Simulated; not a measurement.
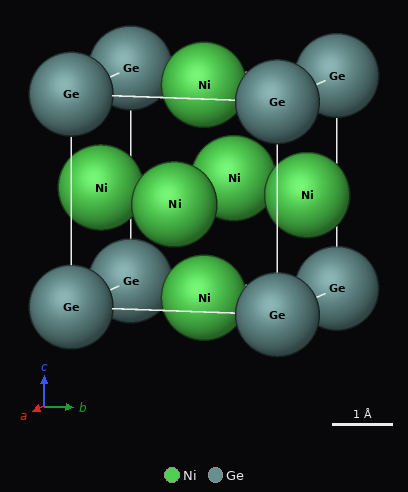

*The structure as given in the input (spheres-only view of the cell of the calculation, seen slightly off an axis). An atom can appear more than once, as a periodic image.*

Single-point calculation of Ni$_{3}$Ge

Ni$_{3}$Ge (4 atoms in the cell), computed with DFT PBE, scalar-relativistic, plane waves, PAW, no spin polarisation.

The structure derives from a Materials Project entry. It belongs to a series of runs on one base structure; here: the reference on a denser mesh.

## Input
```yaml
crystal:
  lattice:
    - [3.5779172057, 0.0, 0.0]
    - [0.0, 3.5779172057, 0.0]
    - [0.0, 0.0, 3.5779172057]
  atoms:
    - { symbol: Ni, position: [0.5, 0.0, 0.5] }
    - { symbol: Ni, position: [0.0, 0.5, 0.5] }
    - { symbol: Ni, position: [0.5, 0.5, 0.0] }
    - { symbol: Ge, position: [0.0, 0.0, 0.0] }
basis:
  ecutwfc: 420
kpoints:
  mp_grid: { grid: [16, 16, 24] }
hamiltonian:
  xc: pbe
scf:
  occupations: { method: gaussian, width: 0.1 }
output:
  forces: true
  stress: true
  eigenvalues: true
```

Launch command:
```bash
dft run input.yaml --threads 4 --pin off --max-ram 11264MiB --backend cpu --events-out ev --progress --plain --runs-dir out
```

## Log
```
Warning: crystal.symmetry: narrowed to the stabiliser of the k-point mesh — unitary ops 48 → 16; excluded 32 operations that carry a point of the 16×16×24 mesh (shift [0, 0, 0]) off the mesh (the run samples exactly the mesh kpoints.mp_grid names, as under crystal.symmetry.detect: false, and its converged state has the mesh's symmetry, not the crystal's; ε∞, the Born charges and the force constants of a linear response (`dielectric:` by the response, `phonons.method: dfpt`) are averaged over those of the crystal's operations that the state keeps within a tolerance, where `mesh_tensors`, `unaveraged_element` or `gamma_mean_max_change_ev_ang2` stands beside them; a row that `dielectric.field_direction` solves alone is averaged likewise, with nothing beside; a Γ-centred mesh of equal divisions is mapped onto itself by every operation and keeps the whole group, as does a half-shifted one under kpoints.further_shifts: images)
Engine: dft, x86_64-unknown-linux-gnu
Pseudopotentials: kind: paw
Pseudopotential: Ni, paw, valence charge 18, recommended cutoff 420 eV (normal), Ni.paw
Pseudopotential: Ge, paw, valence charge 14, recommended cutoff 420 eV (normal), Ge.paw
Functional definition: PBE
  parameter kappa = 0.804
  parameter beta = 0.06672455060314922
  exchange = pbe_x(kappa = kappa, mu = beta*pi^2/3)
  correlation = pbe_c(beta = beta)
Crystal: 4 atoms, lattice volume = 45.803 Å³
Basis set: ecut = 420 eV, 895 PW (Γ), exchange–correlation on 48×48×48 points (8 copies of the dense FFT grid, shifted against one another)
Bands: 41, of which v1, the nominal top of the filled ones, is band 34 counted from 1 (33 counted from 0)
Symmetry: 16 space group operations
k-points: 585 of 6144
Non-local potential: Ni, projectors of the file, l = 0: 3, l = 1: 2, l = 2: 3, l = 3: 1
Non-local potential: Ge, projectors of the file, l = 0: 2, l = 1: 2, l = 2: 3, l = 3: 1
PAW form: soft (Blöchl's): semilocal exchange-correlation on the pseudo side does not see the compensation charge
PAW one-centre angular grid: Ni, 590 points (default); XC on 64 Gauss nodes
PAW one-centre angular grid: Ge, 590 points (default); XC on 64 Gauss nodes
Initial density: superposition of atomic densities (neutral atoms: chi_scale 0, normalization atom), corrected by the library's trained network
Initial wavefunctions: pseudopotential atomic-orbital guess
Functional: x = pbe(κ = 0.804, μ = 0.2195149727645171), c = pbe(β = 0.06672455060314922)
SCF iter   1: F=—  HF=-21815.290292 eV  |F-HF|=—  |Δ(HF+E_count)|=         —  Δρ=4.45e-3  dr2=8.75e-3  ethr=1.77e-3  ⟨swp⟩=5.6  Hψ=76831  notcnv=0  defer=189
preconditioner: auto → Kerker (q_TF=auto, 2.914 Å⁻¹)  [metal: Δε(μ)=0.006 eV  Ē_g=12.982 eV  σ=0.100 eV  W_gap=0.03  n_scr=18 (ndim 8)  ℏωp=36.4 eV  f_vac=0.000  D(μ)=2.09/eV (n_scr^D=18)]
SCF iter   2: F=—  HF=-21815.289551 eV  |F-HF|=—  |Δ(HF+E_count)|=   7.41e-4  Δρ=2.11e-3  dr2=3.03e-3  ethr=1.29e-5  ⟨swp⟩=2.3  Hψ=45827  notcnv=0  defer=189
SCF iter   3: F=—  HF=-21815.288991 eV  |F-HF|=—  |Δ(HF+E_count)|=   5.59e-4  Δρ=1.10e-3  dr2=7.82e-4  ethr=4.46e-6  ⟨swp⟩=2.0  Hψ=24520  notcnv=0  defer=189
SCF iter   4: F=—  HF=-21815.288819 eV  |F-HF|=—  |Δ(HF+E_count)|=   1.72e-4  Δρ=2.34e-4  dr2=3.27e-5  ethr=1.15e-6  ⟨swp⟩=2.2  Hψ=30455  notcnv=0  defer=189
SCF iter   5: F=—  HF=-21815.288705 eV  |F-HF|=—  |Δ(HF+E_count)|=   1.13e-4  Δρ=8.56e-5  dr2=2.37e-6  ethr=4.81e-8  ⟨swp⟩=2.0  Hψ=33802  notcnv=0  defer=189
SCF iter   6: F=—  HF=-21815.288705 eV  |F-HF|=—  |Δ(HF+E_count)|=   4.83e-8  Δρ=3.37e-5  dr2=3.01e-7  ethr=3.49e-9  ⟨swp⟩=2.0  Hψ=37177  notcnv=0  defer=189
SCF iter   7: F=-21815.288705 eV  HF=-21815.288705 eV  |F-HF|=3.44e-8  |Δ(HF+E_count)|=   2.24e-7  Δρ=1.17e-5  dr2=6.92e-8  ethr=1.47e-10  ⟨swp⟩=8.4  Hψ=106236  notcnv=0
SCF 1 converged in 7 iterations: F = -21815.288705 eV  dr2 = 6.92e-8
  greatest PAW one-centre occupation: 1.001 electrons in one spin orbital (limit 2), on the Ni atom at site 2 (counted from 0), in its partial waves of l = 1
SCF converged after 7 iterations
Free energy (F): -21815.288705 eV
Harris-Foulkes:  -21815.288705 eV  (|F-HF|=3.44e-8)
Internal energy: -21815.277952 eV  (E = F + TS)
E sigma→0 (E₀):  -21815.283329 eV
Entropy (-TS):   -0.010753 eV (-2.688 meV/atom)
Fermi energy:    17.829162 eV
--- Per-component energies (eV) ---
  E_band       = -887.113071
  E_kinetic    = 964.939081
  E_local      = -12403.519515  (includes V_loc(G=0)·N_el)
  E_nonlocal   = 2333.802656
  E_hartree    = 5258.673246
  E_xc         = -331.440072
  E_vxc        = -394.830200  (∫ρ·V_xc dr)
  E_paw        = -6917.925113  (= ΣΔE_a)
  E_vpaw       = -1904.848494  (= ΣTr[D̂ρ^β])
  E_aug_tail   = 0.001686  (compensation charges beyond the density's cutoff)
  E_ewald      = -10719.809922
  E_smearing   = -0.010753  (= −TS)
  E_closure    = -0.000000  (closes the sum)
  Σ components = -21815.288705   (vs F -21815.288705, Δ=0.00e0)
--- Forces (eV/Å), atoms counted from 1 ---
  atom   1  Ni    -0.00000000     0.00000000     0.00000000
  atom   2  Ni     0.00000000     0.00000000     0.00000000
  atom   3  Ni     0.00000000    -0.00000000     0.00000000
  atom   4  Ge     0.00000000     0.00000000     0.00000000
  max |Σ_I F_I| component: 1.58e-28 eV/Å
--- Stress (GPa, compression-positive) ---
       -0.001538       0.000000       0.000000
        0.000000      -0.001538       0.000000
        0.000000       0.000000      -0.001391
  P = ⅓ Tr σ = -0.0015 GPa (-0.015 kbar)
--- Band table (eV; the first three rows and the last of 585) ---
  k-point 0: bands = ["-85.2093", "-85.1820", "-85.1820", "-45.6768", "-45.6768", "-45.6768", "-45.6337", "-45.6337", "-45.6337", "-45.4900", "-45.4900", "-45.4900", "-6.8443", "-6.8443", "-6.8318", "-6.8318", "-6.8318", "5.5644", "13.1590", "14.2075", "14.2075", "14.6130", "14.6130", "14.6130", "16.4489", "16.4489", "16.4489", "16.8875", "16.8875", "16.8875", "17.2584", "17.2584", "17.5494", "17.8555", "17.8555", "17.8555", "21.4224", "24.4479", "24.4479", "28.0506", "28.0506"]
  k-point 1: bands = ["-85.2092", "-85.1821", "-85.1820", "-45.6765", "-45.6765", "-45.6764", "-45.6338", "-45.6338", "-45.6338", "-45.4904", "-45.4902", "-45.4902", "-6.8442", "-6.8439", "-6.8318", "-6.8318", "-6.8318", "5.5835", "13.1620", "14.1712", "14.2207", "14.6096", "14.6096", "14.6177", "16.3708", "16.3708", "16.4435", "16.8051", "16.9535", "16.9535", "17.2585", "17.2663", "17.5415", "17.8555", "17.8879", "17.8879", "21.4953", "24.4479", "24.5164", "27.9844", "28.0114"]
  k-point 2: bands = ["-85.2089", "-85.1824", "-85.1820", "-45.6758", "-45.6758", "-45.6754", "-45.6341", "-45.6341", "-45.6338", "-45.4915", "-45.4907", "-45.4907", "-6.8440", "-6.8428", "-6.8318", "-6.8318", "-6.8317", "5.6404", "13.1648", "14.0636", "14.2598", "14.5990", "14.5990", "14.6317", "16.2215", "16.2215", "16.4275", "16.6148", "17.0552", "17.0552", "17.2584", "17.2657", "17.5180", "17.8556", "17.9971", "17.9971", "21.6757", "24.4481", "24.7284", "27.8052", "27.8770"]
  k-point 584: bands = ["-85.1910", "-85.1910", "-85.1910", "-45.6982", "-45.6982", "-45.6982", "-45.6214", "-45.5903", "-45.5902", "-45.5902", "-45.4622", "-45.4621", "-6.8430", "-6.8430", "-6.8430", "-6.8107", "-6.8107", "9.0081", "13.9044", "13.9044", "13.9044", "14.1275", "14.1275", "14.1275", "15.7681", "15.7681", "15.7682", "16.5495", "16.5496", "16.5496", "16.7235", "16.7235", "17.3376", "17.6342", "17.6342", "17.6342", "18.3925", "21.8302", "21.8302", "21.8302", "34.6071"]
```

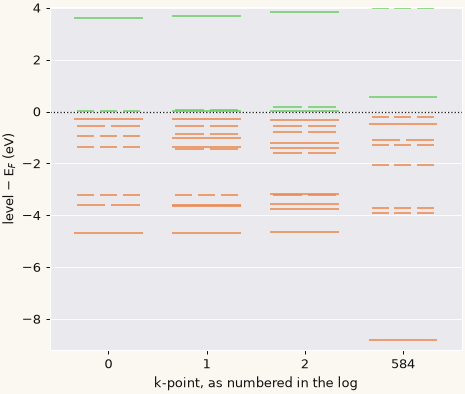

*Kohn–Sham levels near the Fermi level (dotted) at the few k-points that the log prints; levels within 0.02 eV of each other stand side by side.*

The system is metallic on the full mesh.

## Key numbers

- outcome: converged
- space group (tolerance 0.01 Å): Pm-3m (221)
- electrons treated: 68
- free energy: −21815.2887 eV
- Fermi energy: 17.829 eV
- gap on the k-point mesh: none (metallic)
- pressure: 0.00 GPa
- largest force (length of the vector): under 0.001 eV/Å
- hardware: 4 threads of Intel Xeon (Sapphire Rapids), 32 GiB of memory available, shared host
- wall time: 9.3 s (CPU time 35 s)
- peak memory: 1 GiB

The program warns: the k-point mesh lowers the symmetry that the run can use. The run has no spin polarisation, so a magnetic state may lie lower.
